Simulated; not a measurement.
# BCl2(NH2) (BCl₂H₂N): one molecule under many settings

Aim: run BCl2(NH2) (BCl₂H₂N) under a spread of inputs, and see what each costs and gives.

The runs use an electronic-structure code, Gaussian basis; the settings change from run to run.

### 1 The geometry

An earlier PBE-D4 in a triple-zeta def2 set relaxation fixed the geometry.

6 atoms, charge 0, spin multiplicity 1.

Atoms are counted from 1 here; the program's logs count them from 0.

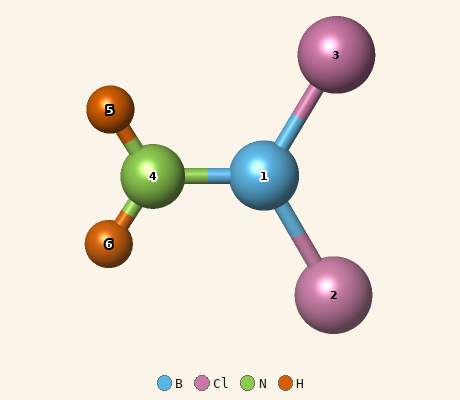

The geometry (boron blue, chlorine pink, nitrogen green, hydrogen orange); atoms are numbered from 1 in the order of the file.

### 2 B2GP-PLYP/STO-3G

Options: multiplicity 3, finite nuclei.

File in.yaml:

```yaml
crystal:
  periodic: [false, false, false]
  atoms:
    - {symbol: B, position_ang: [0.289543, 0.503360, 0.003611]}
    - {symbol: Cl, position_ang: [1.997381, 0.545712, 0.470503]}
    - {symbol: Cl, position_ang: [-0.529061, 2.005661, -0.454079]}
    - {symbol: N, position_ang: [-0.405629, -0.704656, -0.004276]}
    - {symbol: H, position_ang: [-1.382944, -0.766604, -0.266531]}
    - {symbol: H, position_ang: [0.030711, -1.583472, 0.250772]}
basis:
  gaussian: {orbitals: STO-3G, nuclear_model: gaussian}
magnetization: {spin_polarized: true, initial_magnetization: 2}
hamiltonian: {xc: {name: B2GP-PLYP}}
```

The run is started by

```sh
$ dft run in.yaml --threads 4 --pin off --events-out ev --progress --plain --max-ram 3916MiB
```

Standard output:

```text
Functional definition: B2GP-PLYP
  name "B2GP-PLYP"
  cite "Karton, Tarnopolsky, Lamère, Schatz & Martin, J. Phys. Chem. A 112, 12868 (2008) doi:10.1021/jp801805p"
  cite "Becke, Phys. Rev. A 38, 3098 (1988) doi:10.1103/PhysRevA.38.3098"
  cite "Lee, Yang & Parr, Phys. Rev. B 37, 785 (1988) doi:10.1103/PhysRevB.37.785"
  parameter a = 0.65
  parameter c = 0.36
  exchange = (1 - a)*b88_x + a*exact_x
  correlation = (1 - c)*lyp_c + c*(mp2_os + mp2_ss)
360 factors; integrals over basis functions are off by at most 3.3e-5 eV
mean field evaluation 1: about -26921.6932 eV, gradient 1.3e1 eV
mean field evaluation 2: about -26921.7558 eV, gradient 1.3e1 eV
mean field evaluation 4: about -26923.1249 eV, gradient 1.1e0 eV
mean field evaluation 8: about -26923.1391 eV, gradient 2.4e-2 eV
mean field evaluation 16: about -26923.1391 eV, gradient 2.5e-6 eV
mean field -26923.13907086 eV, -989.4071116951 hartree, gradient 1.3e-6 eV, S^2 2.009956; 0 other end points of the search recorded, 0 dependent functions left out
12 core orbitals not correlated: weight in the atoms' cores, before any rotation towards them, 1.000 or more for the frozen orbitals, at most 0.000 for the correlated occupied ones
reference -26923.13915323 eV, -989.4071147221 hartree; 13, 11 occupied and 5, 7 virtual orbitals, 360 factors
second order -2.45244819 eV of doubles, -0.00000000 eV of singles
Total energy: -26924.02203458 eV, -989.4395600131 hartree
```

It took 0.4 s on 4 threads of Arm Neoverse V2, shared host.

⟨S²⟩ 2.010.

### 3 RPBE/pcseg-2

Set apart from the defaults: atoms shaken by 0.15 Å, a grid of angular degree 23.

File in.yaml:

```yaml
crystal:
  periodic: [false, false, false]
  atoms:
    - {symbol: B, position_ang: [0.218046, 0.403434, -0.084412]}
    - {symbol: Cl, position_ang: [1.675563, 0.590940, 0.674671]}
    - {symbol: Cl, position_ang: [-0.659051, 2.181520, -0.126409]}
    - {symbol: N, position_ang: [-0.390753, -0.599654, 0.244558]}
    - {symbol: H, position_ang: [-1.228896, -0.561836, -0.339308]}
    - {symbol: H, position_ang: [0.266485, -1.455748, 0.195171]}
basis:
  gaussian: {orbitals: pcseg-2, final_grid: {core_spheres: 8, valence_spheres: 7, degree: 23}}
hamiltonian: {xc: {name: RPBE}}
scf: {omitted_lower_state_checks: [starts]}
output: {forces: true}
```

The command is unchanged.

Standard output:

```text
Functional definition: RPBE
  name "RPBE"
  cite "Hammer, Hansen & Nørskov, Phys. Rev. B 59, 7413 (1999) doi:10.1103/PhysRevB.59.7413"
  cite "Perdew, Burke & Ernzerhof, Phys. Rev. Lett. 77, 3865 (1996) doi:10.1103/PhysRevLett.77.3865"
  parameter kappa = 0.804
  parameter beta = 0.06672455060314922
  exchange = rpbe_x(kappa = kappa, mu = beta*pi^2/3)
  correlation = pbe_c(beta = beta)
these checks for a lower state are left out or cut short: starts
974 factors; their error is unknown
mean field evaluation 1: about -27233.6849 eV, gradient 7.6e1 eV
mean field evaluation 2: about -27194.3311 eV, gradient 1.4e2 eV
mean field evaluation 4: about -27244.5659 eV, gradient 1.1e1 eV
mean field evaluation 8: about -27244.8669 eV, gradient 8.2e-2 eV
mean field evaluation 16: about -27244.8237 eV, gradient 1.8e-4 eV
mean field -27244.82369767 eV, -1001.2288036846 hartree, gradient 3.8e-5 eV, S^2 0.000000; 0 other end points of the search recorded, 0 dependent functions left out
the calculation of the forces begins
reference -27244.82373427 eV, -1001.2288050296 hartree; 24, 24 occupied and 132, 132 virtual orbitals, 974 factors
Total energy: -27244.82373427 eV, -1001.2288050296 hartree
Atom 0 at     0.218046     0.403434    -0.084412 Å, force     3.503708    12.522515    -0.592797 eV/Å
Atom 1 at     1.675563     0.590940     0.674671 Å, force     4.889411     0.827174     0.839448 eV/Å
Atom 2 at    -0.659051     2.181520    -0.126409 Å, force     0.222523    -1.643811    -0.895455 eV/Å
Atom 3 at    -0.390753    -0.599654     0.244558 Å, force    -5.689919   -11.217908    -0.062328 eV/Å
Atom 4 at    -1.228896    -0.561836    -0.339308 Å, force    -0.870077    -1.490195     0.403868 eV/Å
Atom 5 at     0.266485    -1.455748     0.195171 Å, force    -2.055645     1.002226     0.307264 eV/Å
Dipole moment:    -0.072269    -0.767776    -0.204667 e Å
Checks for a lower state left out: starts
```

It took 0.6 s on 4 threads of Arm Neoverse V2, shared host.

Largest force 13.017 eV/Å, dipole 3.83 D.

### 4 PBE0/def2-SVPD

This run has D4 dispersion.

File in.yaml:

```yaml
crystal:
  periodic: [false, false, false]
  atoms:
    - {symbol: B, position_ang: [0.289543, 0.503360, 0.003611]}
    - {symbol: Cl, position_ang: [1.997381, 0.545712, 0.470503]}
    - {symbol: Cl, position_ang: [-0.529061, 2.005661, -0.454079]}
    - {symbol: N, position_ang: [-0.405629, -0.704656, -0.004276]}
    - {symbol: H, position_ang: [-1.382944, -0.766604, -0.266531]}
    - {symbol: H, position_ang: [0.030711, -1.583472, 0.250772]}
basis:
  gaussian: {orbitals: def2-SVPD}
hamiltonian: {xc: {name: PBE0}, dispersion: d4}
scf: {omitted_lower_state_checks: [starts]}
output: {forces: true}
```

The command is unchanged.

Standard output:

```text
Functional definition: PBE0
  name "PBE0"
  cite "Adamo & Barone, J. Chem. Phys. 110, 6158 (1999) doi:10.1063/1.478522"
  cite "Perdew, Burke & Ernzerhof, Phys. Rev. Lett. 77, 3865 (1996) doi:10.1103/PhysRevLett.77.3865"
  parent pbe
  parameter a = 0.25
  parameter kappa = 0.804
  parameter beta = 0.06672455060314922
  exchange = (1 - a)*pbe_x(kappa = kappa, mu = beta*pi^2/3) + a*exact_x
  correlation = pbe_c(beta = beta)
these checks for a lower state are left out or cut short: starts
1041 factors; integrals over basis functions are off by at most 9.5e-4 eV
mean field evaluation 1: about -27224.0080 eV, gradient 4.6e1 eV
mean field evaluation 2: about -27218.9357 eV, gradient 6.4e1 eV
mean field evaluation 4: about -27228.1827 eV, gradient 1.5e0 eV
mean field evaluation 8: about -27228.2427 eV, gradient 2.3e-1 eV
mean field -27228.24288441 eV, -1000.6194700361 hartree, gradient 1.4e-5 eV, S^2 0.000000; 0 other end points of the search recorded, 0 dependent functions left out
the calculation of the forces begins
reference -27228.24291892 eV, -1000.6194713044 hartree; 24, 24 occupied and 86, 86 virtual orbitals, 1041 factors
Total energy: -27228.35843666 eV, -1000.6237165032 hartree
Atom 0 at     0.289543     0.503360     0.003611 Å, force    -0.164675    -0.287530    -0.004143 eV/Å
Atom 1 at     1.997381     0.545712     0.470503 Å, force    -0.062251     0.017687    -0.019084 eV/Å
Atom 2 at    -0.529061     2.005661    -0.454079 Å, force     0.046011    -0.044970     0.020575 eV/Å
Atom 3 at    -0.405629    -0.704656    -0.004276 Å, force     0.062804     0.108679    -0.000059 eV/Å
Atom 4 at    -1.382944    -0.766604    -0.266531 Å, force     0.196384     0.023736     0.051583 eV/Å
Atom 5 at     0.030711    -1.583472     0.250772 Å, force    -0.078273     0.182397    -0.048873 eV/Å
Dipole moment:    -0.297808    -0.517615    -0.003553 e Å
Checks for a lower state left out: starts
```

Wall time 0.9 s (4 threads of Arm Neoverse V2, shared host).

Largest force 0.331 eV/Å, dipole 2.87 D.

### 5 LC-wPBE/cc-pVDZ

Set apart from the defaults: multiplicity 3, restricted open-shell orbitals, coordinates scaled by 0.96.

File in.yaml:

```yaml
crystal:
  periodic: [false, false, false]
  atoms:
    - {symbol: B, position_ang: [0.277961, 0.483225, 0.003467]}
    - {symbol: Cl, position_ang: [1.917485, 0.523883, 0.451683]}
    - {symbol: Cl, position_ang: [-0.507898, 1.925434, -0.435916]}
    - {symbol: N, position_ang: [-0.389404, -0.676470, -0.004105]}
    - {symbol: H, position_ang: [-1.327626, -0.735940, -0.255870]}
    - {symbol: H, position_ang: [0.029482, -1.520133, 0.240741]}
basis:
  gaussian: {orbitals: cc-pVDZ}
magnetization: {spin_polarized: false, initial_magnetization: 2}
hamiltonian: {xc: {name: LC-wPBE}}
scf: {omitted_lower_state_checks: [starts]}
output: {forces: true}
```

Launched as before.

Standard output:

```text
Functional definition: LC-wPBE
  name "LC-wPBE"
  cite "Vydrov & Scuseria, J. Chem. Phys. 125, 234109 (2006) doi:10.1063/1.2409292"
  cite "Heyd & Scuseria, J. Chem. Phys. 120, 7274 (2004) doi:10.1063/1.1668634"
  cite "Ernzerhof & Perdew, J. Chem. Phys. 109, 3313 (1998) doi:10.1063/1.476928"
  cite "Perdew, Burke & Ernzerhof, Phys. Rev. Lett. 77, 3865 (1996) doi:10.1103/PhysRevLett.77.3865"
  parent pbe
  parameter omega = 0.4/bohr
  exchange = pbe_x_sr(omega) + exact_x_lr(omega)
  correlation = pbe_c
these checks for a lower state are left out or cut short: starts
996 factors; their error is unknown
264 factors; integrals over basis functions are off by at most 1.4e-5 eV
mean field evaluation 1: about -27227.0188 eV, gradient 4.5e1 eV
mean field evaluation 2: about -27222.5747 eV, gradient 6.2e1 eV
mean field evaluation 4: about -27231.1666 eV, gradient 7.4e0 eV
mean field evaluation 8: about -27231.3206 eV, gradient 1.9e-1 eV
mean field evaluation 16: about -27232.1810 eV, gradient 1.3e0 eV
mean field -27232.39539797 eV, -1000.7720720950 hartree, gradient 2.5e-5 eV, S^2 2.000000; 0 other end points of the search recorded, 0 dependent functions left out
the calculation of the forces begins
reference -27232.39539798 eV, -1000.7720720952 hartree; 25, 23 occupied and 49, 51 virtual orbitals, 996 factors
Total energy: -27232.39539798 eV, -1000.7720720952 hartree
Atom 0 at     0.277961     0.483225     0.003467 Å, force     4.102814     7.133987     0.053248 eV/Å
Atom 1 at     1.917485     0.523883     0.451683 Å, force     2.691784    -0.480633     0.818040 eV/Å
Atom 2 at    -0.507898     1.925434    -0.435916 Å, force    -1.762142     2.093048    -0.811960 eV/Å
Atom 3 at    -0.389404    -0.676470    -0.004105 Å, force    -3.697435    -6.424690    -0.041404 eV/Å
Atom 4 at    -1.327626    -0.735940    -0.255870 Å, force    -2.336563    -0.196381    -0.619686 eV/Å
Atom 5 at     0.029482    -1.520133     0.240741 Å, force     1.001542    -2.125331     0.601762 eV/Å
Dipole moment:    -0.629983    -1.095023    -0.007587 e Å
Checks for a lower state left out: starts
```

Wall time 1.5 s (4 threads of Arm Neoverse V2, shared host).

Largest force 8.230 eV/Å, dipole 6.07 D.

### 6 All runs side by side

```csv
level,charge,multiplicity,geometry,functions,energy (eV),time
B2GP-PLYP/STO-3G,0,3,relaxed,30,-26924.022,0.4 s
RPBE/pcseg-2,0,1,shaken,156,-27244.824,0.6 s
PBE0/def2-SVPD,0,1,relaxed,110,-27228.358,0.9 s
LC-wPBE/cc-pVDZ,0,3,scaled,74,-27232.395,1.5 s
```

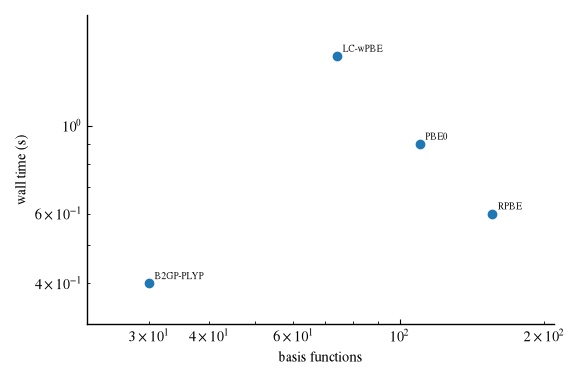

Wall time against the number of basis functions (shared host).

### 7 Summary of results

| quantity | value |
| --- | --- |
| runs | 4 |
| quickest | B2GP-PLYP/STO-3G, 0.4 s |
| slowest | LC-wPBE/cc-pVDZ, 1.5 s |

What this shows: The runs differ in state or geometry as well as level, so their energies can't be set against each other. LC-wPBE/cc-pVDZ took 4 times as long as B2GP-PLYP/STO-3G. The jobs differ in tasks and options as well as level. At the PBE-D4/def2-TZVP geometry and in the same state, the sound runs without point charges leave forces up to 0.33 eV/Å (PBE0/def2-SVPD), against 13.0 eV/Å where the atoms were moved.
